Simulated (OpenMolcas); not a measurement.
**Pa⁴⁺: multiconfigurational calculation**

Pa⁴⁺, among 6 point charges of −0.5 e at 2.24 Å, octahedron (Oh), whose field is part of the energies. Computed at this level: state-averaged CASSCF, active space 1 electron in the shell 5f, basis ANO-RCC-VDZP, DKH2 scalar Hamiltonian, spin-orbit coupling by RASSI with atomic mean-field integrals (OpenMolcas).

**Input file**
```
&GATEWAY
Coord
1

Pa 0.0 0.0 0.0
Basis=ANO-RCC-VDZP
Group=XYZ
NoMove
AngMom=0.0 0.0 0.0
AMFI
XField
3 Angstrom 0
2.240000 0.000000 0.000000 -0.500000
0.000000 2.240000 0.000000 -0.500000
0.000000 0.000000 2.240000 -0.500000
&SEWARD
&RASSCF
FileOrb=start.orb
Symmetry=2
Spin=2
nActEl=1 0 0
Inactive=21 22
Ras2=0 7
CIRoot=7 7 1
SDav=7
CIMx=300
Iter=120 100
PrWF=0.3
OrbListing=Nothing
MaxOrb=0
>>> COPY $Project.JobIph JOB001
&RASSI
NrOfJobIphs=1 7
1 2 3 4 5 6 7
IphNames
JOB001
EJob
SpinOrbit
DIPRint=1.0
SOCoupling=1000.0
Subsets=2
Property=9
'ANGMOM' 1 'ANGMOM' 2 'ANGMOM' 3 'MLTPL  1' 1 'MLTPL  1' 2 'MLTPL  1' 3
'AMFI' 1 'AMFI' 2 'AMFI' 3
SOProperty=3
'ANGMOM' 1 'ANGMOM' 2 'ANGMOM' 3
```

The file start.orb holds starting orbitals from an earlier step. A driver script formed the levels outside the program, from RASSI's spin-orbit matrix and the active-space energies, averaged over the components of each term or state.

Hardware: 1 thread of Arm Neoverse V1, 24 GiB of memory available, shared host.

Command:
```bash
OMP_NUM_THREADS=1 MOLCAS_MEM=2252 MOLCAS_PROJECT=a pymolcas a.inp > a.log  # once for each step of the input, in one work folder
```

**The program's output (extracts)**
```
--- SEWARD ---
Basis set label: PA.ANO-RCC...8S7P5D3F1G.

      Electronic valence basis set:
      ------------------
      Associated Effective Charge  91.000000 au
      Associated Actual Charge     91.000000 au
      Nuclear Model: Point charge

      Shell  nPrim  nBasis  Cartesian Spherical Contaminant
         s      27       8        X
         p      24       7        X
         d      18       5                 X
         f      14       3                 X
         g       6       1                 X
                  Relativistic Douglas-Kroll-Hess integrals:
                    - DKH order of Hamiltonian: 2
                    - DKH order of Properties : 0
                  Atomic mean-field integrals
--- RASSCF ---
Wave function specifications:
      -----------------------------

      Number of closed shell electrons          86
      Number of electrons in active shells       1
      Max number of holes in RAS1 space          0
      Max nr of electrons in RAS3 space          0
      Number of inactive orbitals               43
      Number of active orbitals                  7
      Number of secondary orbitals              34
      Spin quantum number                      0.5
      State symmetry                             2
Orbital specifications:
      -----------------------

      Symmetry species                           1   2
                                                ag  au
      Frozen orbitals                            0   0
      Inactive orbitals                         21  22
      Active orbitals                            0   7
      RAS1 orbitals                              0   0
      RAS2 orbitals                              0   7
      RAS3 orbitals                              0   0
      Secondary orbitals                        21  13
      Deleted orbitals                           0   0
      Number of basis functions                 42  42
      Number of CSFs                             7
      Number of root(s) required                 7
      Iter CI   SX   CI       RASSCF       Energy    max ROT     max BLB   max BLB  Level Ln srch  Step   QN
          iter iter root      energy       change     param      element    value   shift minimum  type update
 Nr of preliminary CI iterations:   1
      Total energies have been shifted. Add               -27000.00 au
        1   1    6    0  -178.17079673    0.00E+00  -1.61E-01*  21  31 2  2.08E-01*  0.15   0.00    SX    NO
        2   1    6    0  -178.25718108   -8.64E-02*  3.24E-02   17  30 1  6.02E-02*  0.29   0.00    SX    NO
        3   1    6    0  -178.26140761   -4.23E-03*  6.15E-03   21  31 2  1.15E-02*  0.26   0.00    SX    NO
        4   1    5    0  -178.26165890   -2.51E-04*  2.18E-03   16  29 1  3.24E-03*  0.27   0.00    SX    NO
        5   1    5    0  -178.26167575   -1.68E-05* -2.23E-04   22  32 2  7.96E-04*  0.27   0.92    QN   YES
        6   1    4    0  -178.26167708   -1.34E-06* -9.58E-05   22  26 2  2.00E-04*  0.27   1.26    QN   YES
        7   1    4    0  -178.26167719   -1.02E-07* -3.24E-05   22  26 2  6.29E-05   0.27   1.15    QN   YES
        8   1    3    0  -178.26167720   -8.65E-09   1.15E-05   22  32 2 -2.23E-05   0.27   1.40    QN   YES
      Convergence after  8 iterations
        9   1    3    0  -178.26167720   -1.22E-09   1.15E-05   20  30 2 -2.62E-06   0.27   1.40    QN   YES
      Natural orbitals and occupation numbers for root  1
      sym 2:   0.000000   1.000000   0.000000   0.000000   0.000000   0.000000   0.000000
      Natural orbitals and occupation numbers for root  2
      sym 2:   0.000000  -0.000000   0.000000  -0.000000   1.000000   0.000000   0.000000
      Natural orbitals and occupation numbers for root  3
      sym 2:  -0.000000   0.000000   0.000000  -0.000000   1.000000   0.000000   0.000000
::    RASSCF root number  1 Total energy: -27178.26543048
::    RASSCF root number  2 Total energy: -27178.26272508
::    RASSCF root number  3 Total energy: -27178.26272508
::    RASSCF root number  4 Total energy: -27178.26272508
::    RASSCF root number  5 Total energy: -27178.25937822
::    RASSCF root number  6 Total energy: -27178.25937822
::    RASSCF root number  7 Total energy: -27178.25937822
--- RASSI ---
SPIN-FREE ENERGIES:
  (Shifted by EMIN (a.u.) =     -27178.2654304799)

 SF State       Relative EMIN(au)   Rel lowest level(eV)    D:o, cm**(-1)      L_eff

     1             0.0000000000        0.0000000000              0.0000         3.0
     2             0.0027053993        0.0736176660            593.7665         3.0
     3             0.0027053993        0.0736176660            593.7665         3.0
     4             0.0027053993        0.0736176660            593.7665         3.0
     5             0.0060522619        0.1646904358           1328.3179         3.0
     6             0.0060522619        0.1646904358           1328.3179         3.0
     7             0.0060522619        0.1646904358           1328.3179         3.0
     Dipole printing threshold changed to   1.00000000E+00
Eigenvalues of complex Hamiltonian:
   -----------------------------------
  (Shifted by EMIN (a.u.) =     -27178.2654304799)

 SO State       Relative EMIN(au)   Rel lowest level(eV)    D:o, cm**(-1)     J-value

     1            -0.0150695680        0.0000000000              0.0000         2.0
     2            -0.0150695680        0.0000000000              0.0000         2.0
     3            -0.0119214263        0.0856652985            690.9372         2.4
     4            -0.0119214263        0.0856652985            690.9372         2.4
     5            -0.0119214264        0.0856652972            690.9372         1.4
     6            -0.0119214264        0.0856652972            690.9372         1.4
     7             0.0136259714        0.7808454055           6297.9429         2.8
     8             0.0136259714        0.7808454055           6297.9429         2.8
     9             0.0164877591        0.8587186147           6926.0327         2.5
    10             0.0164877591        0.8587186158           6926.0327         3.1
    11             0.0164877591        0.8587186147           6926.0327         2.5
    12             0.0164877591        0.8587186158           6926.0327         3.1
    13             0.0185839147        0.9157579169           7386.0857         2.8
    14             0.0185839147        0.9157579169           7386.0857         2.8
Weights of the five most important spin-orbit-free states for each spin-orbit state.

 SO State  Total energy (au)           Spin-free states, spin, and weights
 -------------------------------------------------------------------------------------------------------
    1        -0.015070       1 0.5  0.4748    3 0.5  0.1751    4 0.5  0.1751    2 0.5  0.1751    6 0.5  0.0000
    2        -0.015070       1 0.5  0.4748    3 0.5  0.1751    4 0.5  0.1751    2 0.5  0.1751    6 0.5  0.0000
    3        -0.011921       7 0.5  0.3858    3 0.5  0.2211    4 0.5  0.1581    6 0.5  0.1071    5 0.5  0.0950
    4        -0.011921       7 0.5  0.3858    3 0.5  0.2211    4 0.5  0.1581    6 0.5  0.1071    5 0.5  0.0950
    5        -0.011921       5 0.5  0.2969    6 0.5  0.2848    2 0.5  0.2418    4 0.5  0.1166    3 0.5  0.0536
    6        -0.011921       5 0.5  0.2969    6 0.5  0.2848    2 0.5  0.2418    4 0.5  0.1166    3 0.5  0.0536
    7         0.013626       1 0.5  0.5252    2 0.5  0.1583    4 0.5  0.1583    3 0.5  0.1583    6 0.5  0.0000
    8         0.013626       1 0.5  0.5252    2 0.5  0.1583    4 0.5  0.1583    3 0.5  0.1583    6 0.5  0.0000
    9         0.016488       3 0.5  0.3187    7 0.5  0.2687    4 0.5  0.2204    6 0.5  0.0768    5 0.5  0.0666
   10         0.016488       2 0.5  0.3431    5 0.5  0.2081    6 0.5  0.1980    4 0.5  0.1715    3 0.5  0.0733
   11         0.016488       3 0.5  0.3187    7 0.5  0.2687    4 0.5  0.2204    6 0.5  0.0768    5 0.5  0.0666
   12         0.016488       2 0.5  0.3431    5 0.5  0.2081    6 0.5  0.1980    4 0.5  0.1715    3 0.5  0.0733
```

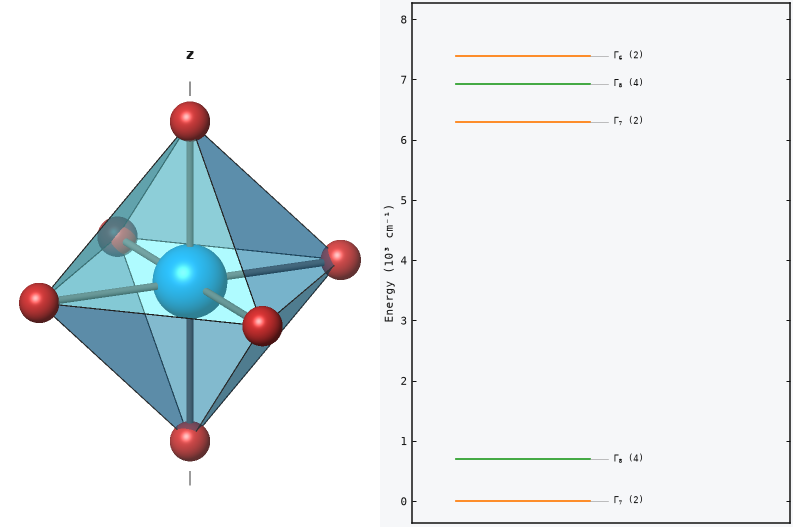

*Pa⁴⁺ (5f) among 6 point charges of −0.5 e at 2.24 Å, arranged as: octahedron (Oh), with its levels. Labels give the representation in O, Td, D4 or D3 as the site allows (double group for half-integer spin) where it could be assigned and, in brackets, the degeneracy; spin-free states, where drawn, share the zero of the spin-orbit levels.*

The ground level is Γ₇, a Kramers doublet, 100 % from states of spin multiplicity 2, effective J = 2.50, with |mJ| = 3/2 the largest share (83 %). Its principal g values are 1.36, 1.36 and 1.36, isotropic. The next level lies at 691 cm⁻¹ (Γ₈). The lowest J multiplet spreads over 691 cm⁻¹.

**Results in brief**

- outcome: converged
- energy of the lowest spin-free term: −27178.26543 hartree
- energy of the lowest spin-orbit level: −27178.28050 hartree
- largest spread among components of a term: 0.0 cm⁻¹
- wall time: 2.3 s

**Notes**

Caveats: point charges have no covalency.
